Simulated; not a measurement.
## Single-point calculation, with input and output: Zr16O5 (part 1 of 2)

Zr16O5 (defect cell, 63 atoms in the cell), computed with DFT PBE, scalar-relativistic, plane waves, PAW, spin-polarised.

The structure derives from an entry of the Crystallography Open Database.

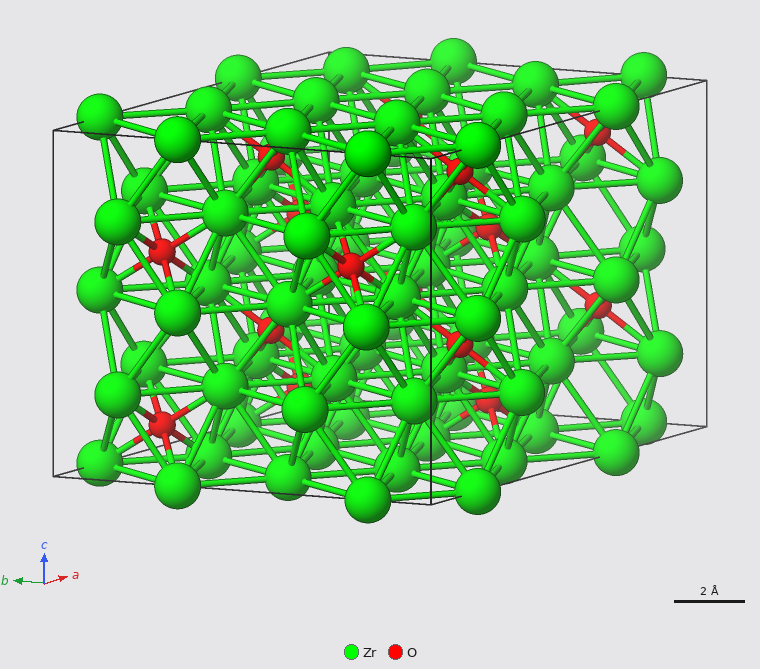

The input geometry (ball-and-stick view of the cell of the calculation, seen at an oblique angle).

Input file:
```yaml
crystal:
  lattice:
    - [11.2344, 0.0, 0.0]
    - [-5.6172, 9.729276, 0.0]
    - [0.0, 0.0, 10.37]
  atoms:
    - { symbol: Zr, position: [0.1702483264, 0.0007541228, 0.0001321343] }
    - { symbol: Zr, position: [0.1711547035, 0.0015370629, 0.4998600161] }
    - { symbol: Zr, position: [0.166952919, 0.5003469037, 0.0005097012] }
    - { symbol: Zr, position: [0.1708445962, 0.5002484369, 0.5000527171] }
    - { symbol: Zr, position: [0.6708074461, -0.000315816, -0.0005172192] }
    - { symbol: Zr, position: [0.6694246858, -0.0014032781, 0.4987161988] }
    - { symbol: Zr, position: [0.6708751063, 0.4998666447, 6.61298e-05] }
    - { symbol: Zr, position: [0.6712941914, 0.4999615123, 0.4996537078] }
    - { symbol: Zr, position: [0.1675802399, 0.1669828733, 0.2484169813] }
    - { symbol: Zr, position: [0.1711562845, 0.1710547562, 0.749613154] }
    - { symbol: Zr, position: [0.1707750522, 0.6698479155, 0.249337455] }
    - { symbol: Zr, position: [0.1713803611, 0.669813782, 0.7493560285] }
    - { symbol: Zr, position: [0.670896997, 0.171016942, 0.2501227633] }
    - { symbol: Zr, position: [0.6690128884, 0.1702645144, 0.7509007511] }
    - { symbol: Zr, position: [0.6706047235, 0.6705731055, 0.2496379437] }
    - { symbol: Zr, position: [0.6708913748, 0.6706848558, 0.7498226345] }
    - { symbol: Zr, position: [-0.000865062, 0.1663123449, 0.0009192666] }
    - { symbol: Zr, position: [0.0003932467, 0.1716332391, 0.4996666679] }
    - { symbol: Zr, position: [0.0006132226, 0.6710721636, -3.22632e-05] }
    - { symbol: Zr, position: [0.0004407763, 0.6709563716, 0.4994198614] }
    - { symbol: Zr, position: [0.4999329531, 0.1715353334, -0.0003004113] }
    - { symbol: Zr, position: [0.5013535845, 0.1706547847, 0.4987307577] }
    - { symbol: Zr, position: [0.4990618055, 0.6687433585, 0.0004936449] }
    - { symbol: Zr, position: [0.4983437046, 0.6691744752, 0.5005201754] }
    - { symbol: Zr, position: [0.329392987, 0.0003286222, 0.2502211159] }
    - { symbol: Zr, position: [0.3297630298, -0.0009380999, 0.7510780133] }
    - { symbol: Zr, position: [0.332630964, 0.4999588685, 0.2490034971] }
    - { symbol: Zr, position: [0.3285822891, 0.499760023, 0.7495675615] }
    - { symbol: Zr, position: [0.8307237503, 0.0008872913, 0.2492423784] }
    - { symbol: Zr, position: [0.8307977868, 0.0015664362, 0.7494751524] }
    - { symbol: Zr, position: [0.8295091313, 0.4996543939, 0.2494944605] }
    - { symbol: Zr, position: [0.829567545, 0.499911689, 0.7498058487] }
    - { symbol: Zr, position: [0.3330532676, 0.3330324329, 0.0006203815] }
    - { symbol: Zr, position: [0.3286263875, 0.3288511862, 0.5001253076] }
    - { symbol: Zr, position: [0.3293263785, 0.8290871304, -0.0005701927] }
    - { symbol: Zr, position: [0.3299300686, 0.8311308638, 0.4986646257] }
    - { symbol: Zr, position: [0.8304119338, 0.3296485022, -1.93556e-05] }
    - { symbol: Zr, position: [0.8304219995, 0.3286550287, 0.5000263547] }
    - { symbol: Zr, position: [0.8289843127, 0.8291870282, -0.000132264] }
    - { symbol: Zr, position: [0.8292368596, 0.8292589102, 0.4994547813] }
    - { symbol: Zr, position: [-0.0007400204, 0.3329698313, 0.2484993927] }
    - { symbol: Zr, position: [0.0001606179, 0.3285966241, 0.7496060725] }
    - { symbol: Zr, position: [0.000546222, 0.8294194515, 0.2494563952] }
    - { symbol: Zr, position: [4.99302e-05, 0.8290862556, 0.7495781245] }
    - { symbol: Zr, position: [0.4993792437, 0.3301191609, 0.2496572352] }
    - { symbol: Zr, position: [0.4987772368, 0.3294667477, 0.7495271185] }
    - { symbol: Zr, position: [0.5004187338, 0.8286178168, 0.2503297436] }
    - { symbol: Zr, position: [0.5017181729, 0.8306612159, 0.7512779288] }
    - { symbol: O, position: [0.1665946423, 0.3332821929, 0.6247198187] }
    - { symbol: O, position: [0.167394784, 0.8337153596, 0.1246859206] }
    - { symbol: O, position: [0.1674149341, 0.8338379176, 0.6247213768] }
    - { symbol: O, position: [0.666529464, 0.3331430558, 0.1250145457] }
    - { symbol: O, position: [0.666669376, 0.3331133605, 0.6248999246] }
    - { symbol: O, position: [0.6665186623, 0.8333149483, 0.124784991] }
    - { symbol: O, position: [0.6667519069, 0.8334756262, 0.6248915173] }
    - { symbol: O, position: [0.3343338181, 0.1676986152, 0.3747964188] }
    - { symbol: O, position: [0.3325439219, 0.1659401259, 0.8749604143] }
    - { symbol: O, position: [0.3327667509, 0.6669369438, 0.3748394434] }
    - { symbol: O, position: [0.3344534514, 0.6667182707, 0.8750227445] }
    - { symbol: O, position: [0.8332175799, 0.1655143834, 0.3745916744] }
    - { symbol: O, position: [0.8331599713, 0.1673336735, 0.8747444389] }
    - { symbol: O, position: [0.8334831709, 0.6666769287, 0.3742416269] }
    - { symbol: O, position: [0.8335389004, 0.6665811584, 0.8751126184] }
magnetization:
  spin_polarized: true
basis:
  ecutwfc: 420
  fft_grid_basis: typed
kpoints:
  mp_grid: { grid: [3, 3, 1] }
hamiltonian:
  xc: pbe
  pseudopotentials: { kind: paw }
scf:
  occupations: { method: gaussian, width: 0.05 }
  n_extra_bands: 23
output:
  forces: true
  stress: false
  eigenvalues: true
  bader: false
  write_density: false
  volumetric_format: npy
  populations: true
  band_densities:
    - { e_range: [-0.25, 0.25] }
    - { e_range: [-1.2, 0.0] }
    - { e_range: [0.0, 1.2] }
  dos:
    e_range: [-30, 8]
    de: 0.02
    method: { smearing: { sigma: 0.03, scheme: gaussian } }
    projected: { site_lists: { O: [O], Zr: [Zr] } }
checkpoint:
  read: start.run
  write: ck
  compress: false
  write_wavefunctions: false
  write_every: 100000
```

Hardware: 8 threads of Arm Neoverse N1, 98 GiB of memory available, shared host.

Command:
```bash
dft run input.yaml --threads 8 --pin off --max-ram 16384MiB --backend cpu --events-out ev --progress --plain --runs-dir out
```

Log:
```
Warning: checkpoint.read: spin seed differs: saved 9d81b615c061…, current 4c33a39904eb…; the loaded state replaces the seed-built initial guess (but the starting_ns of a DFT+U solve that opens without the state's occupation matrices), so the run may converge into the producing seed's basin, or, where the symmetry group that follows from this deck's starting moments and starting_ns does not hold the saved magnetisation, lose that magnetisation at its first build. Where atoms have moved since the state was saved, this difference can also decide whether moments are moved with them. A self-consistent run of this deck without the state starts from its starting moments and, under a DFT+U term, its starting_ns
scf.n_extra_bands = 23 over 333 filled bands (N_el = 666.0): the run solves 356 bands
Engine: dft, aarch64-unknown-linux-gnu
Pseudopotentials: kind: paw
Pseudopotential: Zr, paw, valence charge 12, recommended cutoff 420 eV (normal), Zr.paw
Pseudopotential: O, paw, valence charge 6, recommended cutoff 420 eV (normal), O.paw
Functional definition: PBE
  parameter kappa = 0.804
  parameter beta = 0.06672455060314922
  exchange = pbe_x(kappa = kappa, mu = beta*pi^2/3)
  correlation = pbe_c(beta = beta)
Crystal: 63 atoms, lattice volume = 1133.468 Å³
Basis set: ecut = 420 eV, 22217 PW (Γ), exchange–correlation on 160×160×144 points (8 copies of the dense FFT grid, shifted against one another)
Bands: 356, of which v1, the nominal top of the filled ones, is band 333 counted from 1 (332 counted from 0)
Symmetry: 1 space group operations
Space group: P1 (ITA 1), of the structure as read, at distance tolerance 1.0e-4 Å
k-points: 5 of 9 (time reversal used)
Non-local potential: Zr, projectors of the file, l = 0: 3, l = 1: 2, l = 2: 2, l = 3: 2
Non-local potential: O, projectors of the file, l = 0: 2, l = 1: 2, l = 2: 1
PAW form: soft (Blöchl's): semilocal exchange-correlation on the pseudo side does not see the compensation charge
PAW one-centre angular grid: Zr, 590 points (default); XC on 64 Gauss nodes
PAW one-centre angular grid: O, 110 points (default); XC on 64 Gauss nodes
Initial density: read from a saved state, or passed on in memory by an earlier SCF of this step, an earlier step, the calling program or the single point that the run made first
Stability of the state it starts from, as read at its close in the collinear treatment: not read negative (Ritz values of 1 − χ₀K, real part plus size of imaginary part, from 1.1 to 1.1, by its mixing steps under no symmetry); its run was given moments
Initial wavefunctions: pseudopotential atomic-orbital guess
Functional: x = pbe(κ = 0.804, μ = 0.2195149727645171), c = pbe(β = 0.06672455060314922)
iter 1 solved again at ethr=4.82e-7 eV; its pass at ethr=3.10e-3 eV (dr2=3.21e-3 eV) is discarded
SCF iter   1: F=—  HF=-209380.921770 eV  |F-HF|=—  |Δ(HF+E_count)|=         —  Δρ=6.18e-7 (↑6.15e-7 ↓6.18e-7)  dr2=2.38e-8  dr2_m=2.17e-11  M=-0.000 μB ∫|m|=0.000 μB  β_m=0.30  ethr=4.82e-7  ⟨swp⟩=3.0  Hψ=23034  notcnv=0
eigensolver tolerance schedule: the retry pair's looser diagonalisation over-reported the residual by 134891.44 of it (diagonalisation noise at an unbounded share of the residual, at the tolerance the schedule requests for it); recorded, not acted on — ethr = c·dr2/N_el stays at c = 1.0e-1
preconditioner: auto → Kerker (q_TF=auto, 2.497 Å⁻¹)  [metal: Δε(μ)=0.011 eV  Ē_g=3.870 eV  σ=0.050 eV  W_gap=0.12  n_scr=302 (ndim 8)  ℏωp=17.5 eV  f_vac=0.000  D(μ)=56.46/eV (n_scr^D=524)]
spin=Collinear: Kerker preconditioning applied to the charge; magnetization (m = ρ↑ − ρ↓) channel mixes plain (no charge-response kernel on spin).
SCF iter   2: F=—  HF=-209380.923452 eV  |F-HF|=—  |Δ(HF+E_count)|=   1.68e-3  Δρ=1.98e-7 (↑1.84e-7 ↓1.98e-7)  dr2=1.83e-9  dr2_m=1.82e-11  M=-0.000 μB ∫|m|=0.000 μB  β_m=0.29  ethr=3.58e-12  ⟨swp⟩=7.8  Hψ=14922  notcnv=0
SCF iter   3: F=-209380.923452 eV  HF=-209380.923452 eV  |F-HF|=4.95e-10  |Δ(HF+E_count)|=  5.82e-11  Δρ=1.53e-7 (↑1.43e-7 ↓1.53e-7)  dr2=1.02e-9  dr2_m=1.50e-11  M=-0.000 μB ∫|m|=0.000 μB  ethr=1.00e-12  ⟨swp⟩=1.0  Hψ=7224  notcnv=0
SCF 1 converged in 3 iterations: F = -209380.923452 eV  dr2 = 1.02e-9
  greatest PAW one-centre occupation: 0.996 electrons in one spin orbital (limit 2), on the Zr atom at site 26 (counted from 0), in its partial waves of l = 0
NSCF: frozen V_eff on 5 k-points
SCF converged after 3 iterations
Stability not told: the check came to no verdict; the value that it reports is 2.7e-1 (residual 5.2e-8): no lower mode is shown, and none is ruled out
Magnetization: -0.0001 μB (332.9999 up, 333.0001 down)
Absolute magnetization: 0.0001 μB (∫|ρ↑−ρ↓|, with the PAW one-centre terms)
Spin contamination: 0.0000 ħ² per cell (⟨S²⟩ above its minimum at these occupations)
Per-site moments (μB) at R_I (Å): [(-8.73408516281187e-7, 0.9287704759251331), (-3.774663966753846e-7, 0.9320322451948895), (-1.9224937095546462e-6, 0.9416139607662988), (-1.1950182467350293e-6, 0.9311355806677967), (-7.652567194360231e-7, 0.931012152163515), (-2.4061818186829216e-7, 0.931407348162238), (-4.432034753887976e-7, 0.9313821570339986), (-4.6543079737018764e-7, 0.9320784503621257), (-1.9574484229338155e-6, 0.941737942279081), (-1.165178264161263e-6, 0.9301304876318406), (-9.00681979800075e-7, 0.9284763207295029), (-3.40835382432297e-7, 0.9333339330527539), (-7.806588844263632e-7, 0.9308628809281244), (-1.895139326486922e-7, 0.9318522162015695), (-4.4803375489546775e-7, 0.9315522278702082), (-4.3577268848660894e-7, 0.9325002048663243), (-1.9643485853275764e-6, 0.9415817543522276), (-1.1407348977618841e-6, 0.9292837998996536), (-3.8447078401411775e-7, 0.9314157921192068), (-4.164543643593945e-7, 0.9329548630249068), (-7.410476473175952e-7, 0.9306349057277649), (-1.9081910478888436e-7, 0.9317879604778805), (-9.113754211668005e-7, 0.9289235438968191), (-3.3528673773227624e-7, 0.9327129548270235), (-7.733146300072738e-7, 0.9318401577301832), (-2.5598063030450385e-7, 0.931871782836546), (-1.6892093302059849e-6, 0.9423570312860502), (-1.1236439899645219e-6, 0.9299395553738421), (-8.497379317412845e-7, 0.927825843487), (-3.673692241427974e-7, 0.9321896780867991), (-4.302697951930223e-7, 0.9309179994333816), (-5.251246994904114e-7, 0.9323752970227855), (-1.668700785577483e-6, 0.9416532459922254), (-1.085772639390015e-6, 0.9293683797115803), (-7.3512429042891e-7, 0.9310038701083633), (-2.740385761973834e-7, 0.9314322983700148), (-8.15262878690144e-7, 0.9287259142603196), (-3.623671600147955e-7, 0.9324350418538526), (-4.0679983916697287e-7, 0.9312094261665094), (-5.182836114792493e-7, 0.9326105061758722), (-1.9327222813319653e-6, 0.9423878117984835), (-1.0866821820231228e-6, 0.9295131584095184), (-4.062682884668521e-7, 0.9315107123575056), (-4.040802353506472e-7, 0.9326368248836691), (-9.336033279942402e-7, 0.9286479600837948), (-2.952039881588219e-7, 0.933722146747126), (-7.95391708216238e-7, 0.9298499928228845), (-1.876198739742239e-7, 0.9313406917166136), (-3.0057743246416025e-7, 0.9292837998996536), (4.370802128417942e-8, 0.9310038701083633), (1.8339650577288944e-8, 0.9314322983700148), (6.600181406149505e-8, 0.9306349057277649), (3.5930725134172984e-8, 0.9317879604778805), (6.246762701767064e-8, 0.9298499928228845), (2.9043105502792733e-8, 0.9313406917166136), (5.897829084240823e-8, 0.9286479600837948), (6.074436416892642e-8, 0.9287704759251331), (6.761064686847188e-8, 0.9284763207295029), (5.6837253040553316e-8, 0.9289235438968191), (6.925334494549109e-8, 0.927825843487), (6.148667877594132e-8, 0.9287259142603196), (5.1094315749024616e-8, 0.9315522278702082), (5.0491466587029734e-8, 0.9318983956194656)]
Free energy (F): -209380.923452 eV
Harris-Foulkes:  -209380.923452 eV  (|F-HF|=4.95e-10)
Internal energy: -209380.852881 eV  (E = F + TS)
E sigma→0 (E₀):  -209380.888166 eV
Entropy (-TS):   -0.070571 eV (-1.120 meV/atom)
Fermi energy:    14.816259 eV
--- Per-component energies (eV) ---
  E_band       = -3940.566565
  E_kinetic    = 18680.772661
  E_local      = -34633.923931  (includes V_loc(G=0)·N_el)
  E_nonlocal   = 4547.013440
  E_hartree    = 11237.210194
  E_xc         = -8896.641258
  E_vxc        = -10619.305318  (∫ρ·V_xc dr)
  E_paw        = -144161.399486  (= ΣΔE_a)
  E_vpaw       = -4389.584019  (= ΣTr[D̂ρ^β])
  E_aug_tail   = 0.037742  (compensation charges beyond the density's cutoff)
  E_ewald      = -56153.922244
  E_smearing   = -0.070571  (= −TS)
  E_closure    = 0.000000  (closes the sum)
  Σ components = -209380.923452   (vs F -209380.923452, Δ=0.00e0)
--- Forces (eV/Å), atoms counted from 1 ---
  atom   1  Zr    -0.00764423     0.03630254    -0.01095274
  atom   2  Zr    -0.02123796     0.01934406     0.00495367
  atom   3  Zr     0.01758571    -0.01102944     0.01724524
  atom   4  Zr     0.00868468    -0.02747494    -0.00991202
  atom   5  Zr    -0.00307439     0.01391399    -0.00229305
  atom   6  Zr    -0.01708896     0.00625997    -0.02256772
  atom   7  Zr     0.01859158     0.02447792    -0.01766750
  atom   8  Zr    -0.00338827    -0.00978294     0.00534584
  atom   9  Zr    -0.01018100     0.00753138     0.00998972
  atom  10  Zr    -0.02085256     0.00220527    -0.00872023
  atom  11  Zr     0.02333650    -0.03486350     0.00550421
  atom  12  Zr     0.00958314    -0.02337997     0.00972562
  atom  13  Zr     0.00722825    -0.01432560     0.00056222
  atom  14  Zr     0.00622390     0.00053746     0.02920513
  atom  15  Zr     0.03724519     0.01683480     0.01094791
  atom  16  Zr     0.00404934     0.02650616     0.00293954
  atom  17  Zr     0.01114409     0.02298856    -0.00689563
  atom  18  Zr     0.01732841    -0.03052433     0.00141586
  atom  19  Zr    -0.03674333    -0.00987521    -0.01107835
  atom  20  Zr    -0.00544955     0.02819747     0.01887840
  atom  21  Zr     0.01561941    -0.02342563    -0.01720563
  atom  22  Zr     0.00267579    -0.01017036    -0.02355571
  atom  23  Zr    -0.04896487     0.00000795    -0.02042357
  atom  24  Zr    -0.00497934    -0.01286106    -0.02340934
  atom  25  Zr     0.00277972    -0.01477746    -0.00336520
  atom  26  Zr     0.01000163    -0.00996349     0.02132242
  atom  27  Zr     0.00704331     0.00219839    -0.01141188
  atom  28  Zr     0.01996043     0.00069459     0.00450048
  atom  29  Zr     0.01298519     0.02156926     0.01023475
  atom  30  Zr     0.00806978     0.01087971    -0.00328567
  atom  31  Zr    -0.03363819     0.03743538     0.00726279
  atom  32  Zr    -0.02202940    -0.01061124     0.00498101
  atom  33  Zr    -0.00461272    -0.01090377     0.02091480
  atom  34  Zr     0.00921213     0.02383424    -0.00615217
  atom  35  Zr     0.00133968     0.00678243    -0.00806284
  atom  36  Zr     0.01049904     0.00184668    -0.02424001
  atom  37  Zr     0.03329212    -0.01798355    -0.00418011
  atom  38  Zr     0.02047028     0.01677966     0.00106657
  atom  39  Zr     0.01769961    -0.02185960    -0.00125504
  atom  40  Zr    -0.01661765    -0.01012648     0.00662706
  atom  41  Zr     0.02248977     0.00592529     0.01048039
  atom  42  Zr    -0.01172424     0.02163801     0.01004409
  atom  43  Zr    -0.02571184    -0.02614248     0.00423878
  atom  44  Zr     0.03136896    -0.00233315     0.01309298
  atom  45  Zr    -0.03526770    -0.01469181     0.00007507
  atom  46  Zr    -0.02095333    -0.01661319     0.00724910
  atom  47  Zr    -0.02615896     0.01577465     0.00831174
  atom  48  Zr    -0.02364689     0.00434291     0.01127010
  atom  49  O     -0.00038560     0.00884551     0.00271143
  atom  50  O      0.01651275     0.01360005     0.00572846
  atom  51  O     -0.00805171    -0.00810315    -0.00099517
  atom  52  O      0.00665434    -0.02357019    -0.01298624
  atom  53  O      0.00482436    -0.01016164    -0.00162221
  atom  54  O     -0.00696615     0.00688676     0.00099907
  atom  55  O     -0.00057759    -0.00617174    -0.00978207
  atom  56  O      0.01836813     0.00188043    -0.01222485
```

Time and hardware: the run behind this (63 atoms in its input, 3 SCF iterations) took 45 min (wall time) on 8 threads of Arm Neoverse N1. The machine was shared, and the program was a development build.
